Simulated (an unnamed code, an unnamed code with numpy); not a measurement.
# Na2S: the band gap under zero-point and thermal motion, part 4 of 5

How does the gap of Na2S change when the atoms vibrate?

unnamed code; DFT PBEsol, scalar-relativistic, plane waves, PAW; PAW set soft_1.

So far, highest frequency (cm⁻¹): step 5 (phonons) 277.

The database entry behind the starting cell differs from later determinations by our own check (about 0.15 % long), so it need not match the best structure at ambient conditions.

### Step 8. Thermal line, sign -1

The mirror configuration, which cancels the odd orders.

Contents of input.yaml:

```yaml
crystal:
  lattice:
    - [0.0, 9.8205, 9.8205]
    - [9.8205, 0.0, 9.8205]
    - [9.8205, 9.8205, 0.0]
  atoms:
    - { symbol: Na, position: [0.0799605198, 0.0872155683, 0.077593491] }
    - { symbol: Na, position: [0.4161660803, 0.0865711744, 0.0880287487] }
    - { symbol: Na, position: [0.7587776492, 0.0812219275, 0.0781336377] }
    - { symbol: Na, position: [0.0854318227, 0.419424255, 0.0800562186] }
    - { symbol: Na, position: [0.4263919327, 0.4121628691, 0.0823162339] }
    - { symbol: Na, position: [0.747688385, 0.420516922, 0.0827662773] }
    - { symbol: Na, position: [0.0791382763, 0.7520300175, 0.0833048693] }
    - { symbol: Na, position: [0.4142194775, 0.7438095271, 0.0827858827] }
    - { symbol: Na, position: [0.7471861366, 0.7555892995, 0.077807801] }
    - { symbol: Na, position: [0.089131343, 0.0803467153, 0.419526853] }
    - { symbol: Na, position: [0.4197985822, 0.0770592843, 0.4179619393] }
    - { symbol: Na, position: [0.748798709, 0.0759464185, 0.4173051553] }
    - { symbol: Na, position: [0.0928474943, 0.4125102736, 0.4065612132] }
    - { symbol: Na, position: [0.4147181785, 0.4097462661, 0.4236593927] }
    - { symbol: Na, position: [0.7517847793, 0.413581478, 0.4209557765] }
    - { symbol: Na, position: [0.091168905, 0.7546610214, 0.4096374052] }
    - { symbol: Na, position: [0.4221574114, 0.7492517341, 0.4063751682] }
    - { symbol: Na, position: [0.752817284, 0.7493309497, 0.4186501457] }
    - { symbol: Na, position: [0.0773977809, 0.0957248019, 0.7392973943] }
    - { symbol: Na, position: [0.4098934688, 0.0820755952, 0.7526645714] }
    - { symbol: Na, position: [0.756696942, 0.079609487, 0.75077047] }
    - { symbol: Na, position: [0.0871468108, 0.4151867806, 0.7502314227] }
    - { symbol: Na, position: [0.4073692877, 0.4231555939, 0.7676038753] }
    - { symbol: Na, position: [0.7415011868, 0.4266763168, 0.7546252899] }
    - { symbol: Na, position: [0.0817306174, 0.7492893406, 0.7493303784] }
    - { symbol: Na, position: [0.4201767557, 0.7440405944, 0.757964427] }
    - { symbol: Na, position: [0.7598211594, 0.7448907914, 0.7475872604] }
    - { symbol: Na, position: [0.2528153803, 0.2460680271, 0.2530112274] }
    - { symbol: Na, position: [0.569781873, 0.2447701617, 0.2498800527] }
    - { symbol: Na, position: [0.907403964, 0.2596430472, 0.2518652487] }
    - { symbol: Na, position: [0.2424103099, 0.592548239, 0.2506135622] }
    - { symbol: Na, position: [0.5895613422, 0.5832900646, 0.2430379903] }
    - { symbol: Na, position: [0.9174600191, 0.5956808781, 0.2438564644] }
    - { symbol: Na, position: [0.2449227615, 0.9243877117, 0.2496153356] }
    - { symbol: Na, position: [0.5754277015, 0.9068071667, 0.2589819866] }
    - { symbol: Na, position: [0.9199407934, 0.9089961827, 0.2563090302] }
    - { symbol: Na, position: [0.2608623294, 0.2453911113, 0.5834411908] }
    - { symbol: Na, position: [0.5629751196, 0.2647966275, 0.5880268171] }
    - { symbol: Na, position: [0.9170858019, 0.2522239096, 0.5749403575] }
    - { symbol: Na, position: [0.2384088977, 0.5871894984, 0.5896038632] }
    - { symbol: Na, position: [0.5850297183, 0.5841980131, 0.5783135465] }
    - { symbol: Na, position: [0.9357742687, 0.5844065984, 0.5696315566] }
    - { symbol: Na, position: [0.2498620273, 0.9033027908, 0.5928172895] }
    - { symbol: Na, position: [0.5781099705, 0.9222777866, 0.5947055364] }
    - { symbol: Na, position: [0.909679441, 0.9117512054, 0.5829469283] }
    - { symbol: Na, position: [0.256916552, 0.2537079407, 0.9185892721] }
    - { symbol: Na, position: [0.5912221307, 0.2502043808, 0.9218114971] }
    - { symbol: Na, position: [0.9235473825, 0.2492118335, 0.9143830487] }
    - { symbol: Na, position: [0.2434809303, 0.582050938, 0.9116325337] }
    - { symbol: Na, position: [0.583648163, 0.58366077, 0.9265138409] }
    - { symbol: Na, position: [0.9211369072, 0.5901377646, 0.9094961726] }
    - { symbol: Na, position: [0.2427584409, 0.9175638026, 0.9264633808] }
    - { symbol: Na, position: [0.5839931034, 0.9069916437, 0.9215397918] }
    - { symbol: Na, position: [0.9128318502, 0.9242297846, 0.9204097509] }
    - { symbol: S, position: [-0.0010154675, 6.62724e-05, 0.0026896958] }
    - { symbol: S, position: [0.3329728757, -0.0031775986, 0.0003837382] }
    - { symbol: S, position: [0.6639850023, 0.0031388494, -0.0045964128] }
    - { symbol: S, position: [-0.0045409702, 0.3399606762, -0.0030268952] }
    - { symbol: S, position: [0.332384954, 0.3337140639, 0.0079611397] }
    - { symbol: S, position: [0.6627837674, 0.3326465554, -0.0006043756] }
    - { symbol: S, position: [0.0017376306, 0.6708282711, 0.0004136795] }
    - { symbol: S, position: [0.3343593964, 0.6670654861, -0.0007036318] }
    - { symbol: S, position: [0.6669167157, 0.666452704, -0.0004815518] }
    - { symbol: S, position: [-0.0027811979, -0.0019918445, 0.3333877568] }
    - { symbol: S, position: [0.3330793091, -0.0023397423, 0.3350230981] }
    - { symbol: S, position: [0.6726568025, -0.0097388187, 0.3306643786] }
    - { symbol: S, position: [-0.0065300699, 0.3320952257, 0.3378647722] }
    - { symbol: S, position: [0.332172759, 0.3263739693, 0.3382547189] }
    - { symbol: S, position: [0.6695281429, 0.3310680583, 0.3225223119] }
    - { symbol: S, position: [0.0009983714, 0.6690762168, 0.3249142141] }
    - { symbol: S, position: [0.3373764172, 0.6574607848, 0.3351201532] }
    - { symbol: S, position: [0.664380206, 0.6616403036, 0.3375610301] }
    - { symbol: S, position: [-0.0013188554, -0.0049129916, 0.6719999682] }
    - { symbol: S, position: [0.3381029051, -0.0035601758, 0.6670991012] }
    - { symbol: S, position: [0.6655526932, 0.0024243399, 0.6656182194] }
    - { symbol: S, position: [0.0046802675, 0.331931472, 0.6622302366] }
    - { symbol: S, position: [0.3327946691, 0.3434676874, 0.660555632] }
    - { symbol: S, position: [0.6600626399, 0.3402402761, 0.6701247974] }
    - { symbol: S, position: [0.0055948287, 0.6635549993, 0.6624631481] }
    - { symbol: S, position: [0.3362525037, 0.6637646145, 0.6647017698] }
    - { symbol: S, position: [0.6699906641, 0.676478942, 0.6592591271] }
kpoints:
  mp_grid: { grid: [1, 1, 1] }
hamiltonian:
  xc: pbesol
  pseudopotentials: { kind: paw, paw: { folder: soft_1 }, xc_functional: pbe }
scf:
  occupations: { method: gaussian, width: 0.01 }
  n_extra_bands: 20
output:
  forces: true
  stress: true
  eigenvalues: true
  eigenstates: { kpoints: [[0.0, 0.0, 0.0], [0.0, 0.0, 0.0]] }
```

The run is started by

```
dft run input.yaml --threads 4 --pin off --max-ram 10240MiB --backend cpu --events-out ev --progress --plain --runs-dir out
```

Numbers of over 12 decimals in the logs are rounded to 6 here.

Log:

```text
[...]
Crystal: 81 atoms, lattice volume = 1894.222 Å³
Basis set: ecut = 420 eV, 37117 PW (Γ), exchange–correlation on 192×192×192 points (8 copies of the dense FFT grid, shifted against one another)
Bands: 344, of which v1, the nominal top of the filled ones, is band 324 counted from 1 (323 counted from 0)
Symmetry: 1 space group operations
[...]
k-points: 1
[...]
atom  81  S     -0.00788633     0.32391234    -0.28154985
  max |Σ_I F_I| component: 4.90e-5 eV/Å
--- Stress (GPa, compression-positive) ---
       -0.274746      -0.027356      -0.040887
       -0.027356      -0.273112       0.085551
       -0.040887       0.085551      -0.286321
  P = ⅓ Tr σ = -0.2781 GPa (-2.781 kbar)
--- Band table (eV) ---
  k-point 0: bands = [... 320 lower, 1.9367, 1.9607, 1.9961, 2.0207, 4.2305, 5.7797, 5.8555, 5.8828, ... 16 higher]
[key lines of the parts left out:]
SCF converged after 9 iterations
Free energy (F): -103673.706856 eV
Fermi energy:    3.125582 eV
```

Wall time 3 min (4 threads of Arm Neoverse V1, shared host); peak memory 7.2 GiB.

Numbers from this step:

```
free energy     : -103673.7069 eV
pressure        : -0.2781 GPa
energy per atom : -1279.9223 eV
```

From the run's Fermi level; bands 1 to 324 are filled. Levels at the listed points:

```tsv
k1	k2	k3	band 322 (eV)	band 323 (eV)	band 324 (eV)	band 325 (eV)	band 326 (eV)	band 327 (eV)
0	0	0	-1.165	-1.129	-1.105	1.105	2.654	2.73
0	0	0	-1.165	-1.129	-1.105	1.105	2.654	2.73
```

The run ends at a pressure of -0.28 GPa, with forces up to 0.66 eV/Å.

### Step 9. The gap's renormalisation

Each thermal configuration displaces all atoms of the supercell along all modes at once, with r.m.s. amplitudes and random signs, and is paired with its mirror image. A pair's edges are averaged and taken against the cell at rest. The pairs give the spread. Only the first pair of displaced runs is shown.

This step: DFT PBEsol, scalar-relativistic, plane waves, PAW; PAW set soft_1 (unnamed code with numpy post-processing).

This step gave:

| Property | Result |
| --- | --- |
| gap at rest | 2.345 eV |
| modes left out | 0 |
| atoms | 81 |
| zero point renormalisation | -90.8 meV |
| Fröhlich term left out | -182.2 meV at 0 K: isotropic Froehlich term of the waves longer than the supercell, not in the shifts above |

Fixed cell; edges from the mean electrostatic potential; means over the degenerate sets; no Froehlich term for waves longer than the supercell. Renormalisation, by row:

```tsv
T (K)	pairs of lines	gap shift (meV)	standard error (meV)	valence edge (meV)	conduction edge (meV)	potential energy (meV/atom)	harmonic value (meV/atom)	pressure change (GPa)
0	3	-90.8	6	73.8	-17	15.39	15.24	0.23
300	3	-190.3	11.4	146.8	-43.5	41.51	40.44	0.6
600	3	-330	16	247.3	-82.7	81.84	77.68	1.17
```

Electron-phonon part at fixed cell. Table of gap by temperature:

```tsv
temperature (K)	gap (eV)
0	2.25
300	2.15
600	2.02
```

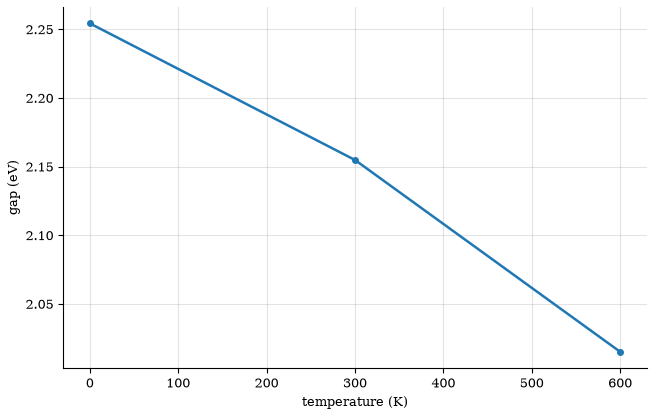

Gap, plotted against temperature.

### Step 10. Another volume, V/V0 0.985

A slightly different volume, for the modes' and the gap's change with it.

This step: DFT PBEsol, scalar-relativistic, plane waves, PAW; PAW set soft_1 (unnamed code).

System of this step: Na2S. The structure is cubic, space group Fm-3m (No. 225). The conventional cell has a = 6.514 Å, b = 6.514 Å, c = 6.514 Å, α = 90.00°, β = 90.00°, γ = 90.00°. Nearest to Na lie 4 S at 2.82 Å. Nearest to S lie 8 Na at 2.82 Å. Farther neighbours and most contacts between anions are not listed.

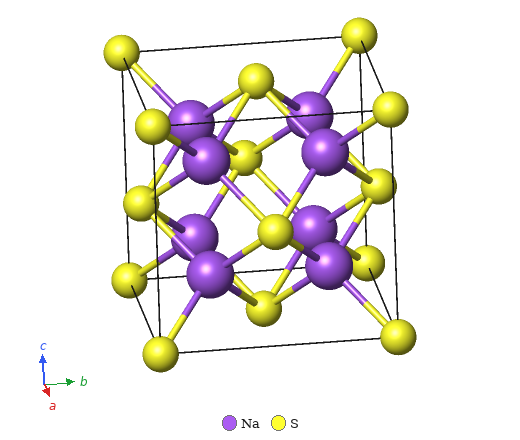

The cell of this step (sodium purple, sulfur yellow). Some periodic images of atoms are drawn too.

Contents of input.yaml:

```yaml
crystal:
  lattice:
    - [0.0, 3.2570499736, 3.2570499736]
    - [3.2570499736, 0.0, 3.2570499736]
    - [3.2570499736, 3.2570499736, 0.0]
  atoms:
    - { symbol: Na, position: [0.25, 0.25, 0.25] }
    - { symbol: Na, position: [0.75, 0.75, 0.75] }
    - { symbol: S, position: [0.0, 0.0, 0.0] }
kpoints:
  mp_grid: { grid: [9, 9, 9] }
hamiltonian:
  xc: pbesol
  pseudopotentials: { kind: paw, paw: { folder: soft_1 }, xc_functional: pbe }
scf:
  occupations: { method: fixed }
output:
  forces: true
  stress: true
  eigenvalues: true
```

Log:

```text
[...]
Crystal: 3 atoms, lattice volume = 69.104 Å³
Basis set: ecut = 420 eV, 1363 PW (Γ), exchange–correlation on 64×64×64 points (8 copies of the dense FFT grid, shifted against one another)
Bands: 16, of which v1, the nominal top of the filled ones, is band 12 counted from 1 (11 counted from 0)
Symmetry: 48 space group operations
[...]
k-points: 35 of 729
[...]
SCF iter   1: F=—  HF=-3840.097201 eV  |F-HF|=—  |Δ(HF+E_count)|=         —  Δρ=3.80e-2  dr2=7.12e-1  ethr=3.10e-3  ⟨swp⟩=5.0  Hψ=2815  notcnv=0  defer=60
[...]
SCF iter   8: F=-3839.846252 eV  HF=-3839.846252 eV  |F-HF|=1.07e-10  |Δ(HF+E_count)|=   2.03e-8  Δρ=5.72e-7  dr2=4.33e-10  ethr=4.17e-10  ⟨swp⟩=8.2  Hψ=2656  notcnv=0
SCF 1 converged in 8 iterations: F = -3839.846252 eV  dr2 = 4.33e-10
[...]
SCF converged after 8 iterations
Free energy (F): -3839.846252 eV
[...]
Internal energy: -3839.846252 eV  (E = F + TS)
E sigma→0 (E₀):  -3839.846252 eV
Fermi energy:    1.962844 eV
[...]
--- Stress (GPa, compression-positive) ---
       -0.167371       0.000000      -0.000000
        0.000000      -0.167371       0.000000
       -0.000000      -0.000000      -0.167371
  P = ⅓ Tr σ = -0.1674 GPa (-1.674 kbar)
--- Band table (eV; the first three rows and the last of 35) ---
  k-point 0: bands = [... 8 lower, -8.1780, 1.9628, 1.9628, 1.9628, 4.3721, 9.6464, 9.6464, 9.6464]
  k-point 1: bands = [... 8 lower, -8.1493, 1.6433, 1.9461, 1.9461, 4.7735, 9.4729, 9.7284, 9.7284]
  k-point 2: bands = [... 8 lower, -8.0753, 1.0636, 1.9050, 1.9050, 5.5564, 9.0786, 9.6369, 9.6369]
  k-point 34: bands = [... 8 lower, -7.8471, 0.7908, 1.0268, 1.4224, 6.6634, 8.8363, 8.9821, 9.7818]
```

Wall time 0.81 s (4 threads); peak memory 0.32 GiB; 2.6 s of CPU time.

This step gave:

```yaml
free_energy: -3839.8463 eV
pressure: -0.1674 GPa
energy_per_atom: -1279.9488 eV
volume_per_atom: 23.03 Å³/atom
gap_on_the_ground_state_mesh: 2.409 eV
direct_gap_on_the_ground_state_mesh: 2.409 eV
```

The run ends at a pressure of -0.17 GPa.

### Step 11. Band edges at this volume, V/V0 0.985

input.yaml, the sections that differ from step 10:

```yaml
scf:
  occupations: { method: gaussian, width: 0.01 }
  n_extra_bands: 9
output:
  eigenvalues: true
  eigenstates: { kpoints: [[0.0, 0.0, 0.0], [0.0, 0.0, 0.0]] }
checkpoint:
  read: start.run
  write: ck
  compress: false
  write_wavefunctions: false
  write_every: 100000
# crystal, kpoints, hamiltonian: as in step 10
```

Log:

```text
[...]
Crystal: 3 atoms, lattice volume = 69.104 Å³
Basis set: ecut = 420 eV, 1363 PW (Γ)
Bands: 21, of which v1, the nominal top of the filled ones, is band 12 counted from 1 (11 counted from 0)
Symmetry: 48 space group operations
[...]
k-points: 35 of 729
[...]
SCF iter   3: F=-3839.846296 eV  HF=-3839.846296 eV  |F-HF|=1.19e-10  |Δ(HF+E_count)|=  4.40e-10  Δρ=9.91e-7  dr2=3.99e-10  ethr=5.27e-12  ⟨swp⟩=1.0  Hψ=1737  notcnv=0
SCF 1 converged in 3 iterations: F = -3839.846296 eV  dr2 = 3.99e-10
[...]
SCF converged after 3 iterations
Free energy (F): -3839.846296 eV
[...]
Internal energy: -3839.846296 eV  (E = F + TS)
E sigma→0 (E₀):  -3839.846296 eV
Fermi energy:    3.167502 eV
[...]
--- Band table (eV; the first three rows and the last of 35) ---
  k-point 0: bands = [... 8 lower, -8.1780, 1.9628, 1.9628, 1.9628, 4.3722, 9.6464, 9.6464, 9.6464, ... 5 higher]
  k-point 1: bands = [... 8 lower, -8.1494, 1.6433, 1.9461, 1.9461, 4.7735, 9.4728, 9.7283, 9.7283, ... 5 higher]
  k-point 2: bands = [... 8 lower, -8.0754, 1.0635, 1.9049, 1.9049, 5.5564, 9.0786, 9.6369, 9.6369, ... 5 higher]
  k-point 34: bands = [... 8 lower, -7.8471, 0.7907, 1.0268, 1.4223, 6.6634, 8.8363, 8.9821, 9.7818, ... 5 higher]
```

It took 0.92 s on 4 threads; peak memory 0.32 GiB.

From the run's Fermi level; bands 1 to 12 are filled. Levels at the listed points:

```tsv
k1	k2	k3	band 10 (eV)	band 11 (eV)	band 12 (eV)	band 13 (eV)	band 14 (eV)	band 15 (eV)
0	0	0	-1.205	-1.205	-1.205	1.205	6.479	6.479
0	0	0	-1.205	-1.205	-1.205	1.205	6.479	6.479
```

### Step 12. Phonons, V/V0 0.985

input.yaml, the sections that differ from step 11:

```yaml
scf:
  occupations: { method: fixed }
output:
  eigenvalues: true
phonons:
  method: dfpt
  qmesh: [3, 3, 3]
  temperatures: { t_max: 1000, t_step: 50 }
  qpath:
    path:
      - [[0.0, 0.0, 0.0], [0.5, 0.0, 0.5], [0.625, 0.25, 0.625]]
      - [[0.375, 0.375, 0.75], [0.0, 0.0, 0.0], [0.5, 0.5, 0.5], [0.5, 0.25, 0.75], [0.5, 0.0, 0.5]]
    npoints: 10
# crystal, kpoints, hamiltonian: as in step 11
# checkpoint: removed
```

Log:

```text
[...]
Crystal: 3 atoms, lattice volume = 69.104 Å³
Basis set: ecut = 420 eV, 1363 PW (Γ), exchange–correlation on 64×64×64 points (8 copies of the dense FFT grid, shifted against one another)
Bands: 16, of which v1, the nominal top of the filled ones, is band 12 counted from 1 (11 counted from 0)
Symmetry: 48 space group operations
k-points: 35 of 729
[...]
ω (cm⁻¹)  modes    IR ((D/Å)²/amu)
[...]
282.91      1             4.4891
  optical modes at Γ + LO–TO along q̂ = [0.0000, 0.0000, 1.0000]:
      ω (cm⁻¹)  modes    IR ((D/Å)²/amu)
        187.18      3             0.0000
        202.53      2             8.9783
        282.91      1             4.4891
--- Phonons (arbitrary-q DFPT): 4 irreducible q on the 3×3×3 mesh ---
[...]
interpolated dispersion: 63 rows × 9 modes
[...]
[key lines of the parts left out:]
SCF converged after 9 iterations
Free energy (F): -3839.846252 eV
Fermi energy:    1.962826 eV
```

Elapsed: 1.7 min, on 4 threads; peak memory 1.2 GiB.

LO-TO term included. The phonon branches at the labelled points (cm⁻¹):

```tsv
point	branch 1	branch 2	branch 3	branch 4	branch 5	branch 6	branch 7	branch 8	branch 9
Γ	0	0	0	187	187	187	202	202	283
X	110	120	120	156	156	213	213	216	242
U	111	131	131	141	176	206	208	213	233
jump to K	111	131	131	141	176	206	208	213	233
Γ	0	0	0	187	187	187	202	202	283
L	99	99	165	165	166	201	204	204	218
W	112	119	152	152	161	204	204	224	224
X	110	120	120	156	156	213	213	216	242
```

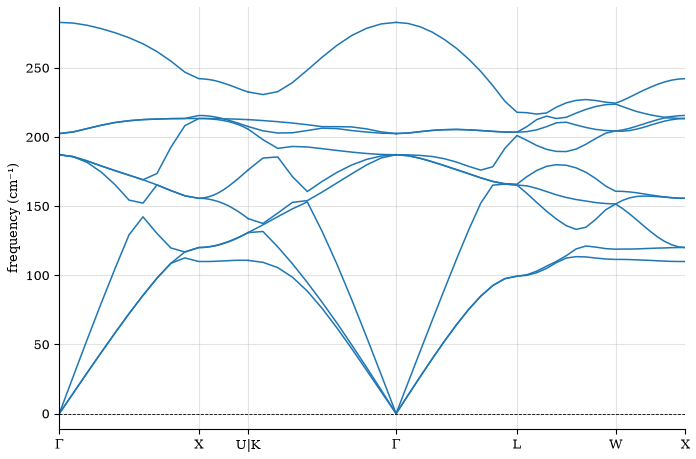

Phonon branches along the path.

The highest branch reaches 283 cm⁻¹ on this path, at Γ. No branch goes imaginary on this path.

(Continued in part 5 of 5.)

[Launcher and loader lines and one remark on files are left out of these logs.]

[Logs are printed without paths, hosts, clocks, repeated set-up lines and the standing remarks that a program may print on its own settings, such as how far it seeks lower states.]

[Hosts, paths, dates, database ids (printed as entryN), source tags and the programs' standing remarks are cut or masked in the printed files.]
